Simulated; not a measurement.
# Lattice vibrations of BeSe along high-symmetry lines

BeSe in the cubic space group F4̄3m, with a = 5.081 Å. Frequencies computed with LDA by linear response on a 4 × 4 × 4 mesh of wavevectors, at the computed lattice constants. Acoustic and optical branches have colours of their own.

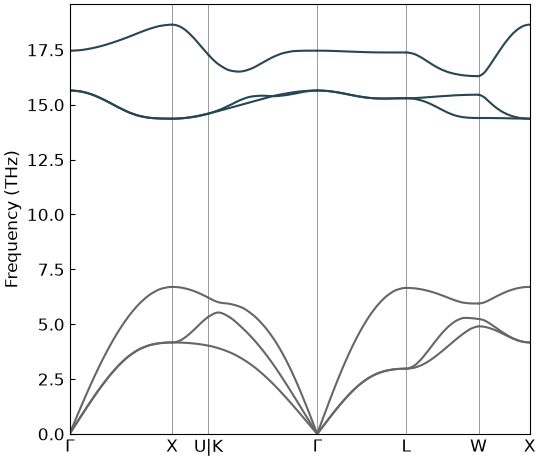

**Which of the acoustic branches coincide along a line from Γ?** Along Γ–X, for example, the two lowest branches coincide: they are the transverse acoustic pair, which reaches 4.17 THz at X.

**How many atoms does the primitive cell hold, judging by the number of branches?** Two: there are 6 branches, three for each atom.

**What is the widest gap in the spectrum on these lines?** It runs from 6.70 to 14.37 THz, with three branches below it.

**What do the slopes of the acoustic branches at Γ tell?** The slopes of the acoustic branches next to Γ give speeds of sound towards X of 3.7 km/s for the two transverse waves and 5.7 km/s for the longitudinal one.

The LO–TO splitting is included. It puts the highest mode at Γ, approached from X, at 17.46 THz; without it all modes there would lie at 15.65 THz or below.

Measured cost: 1.8 min on 4 threads of AMD EPYC 7R13 (Zen 3), shared host (DFPT phonons, LDA, BeSe, 2 atoms, k-mesh 12×12×12, cutoff 420 eV, q-mesh 4×4×4).
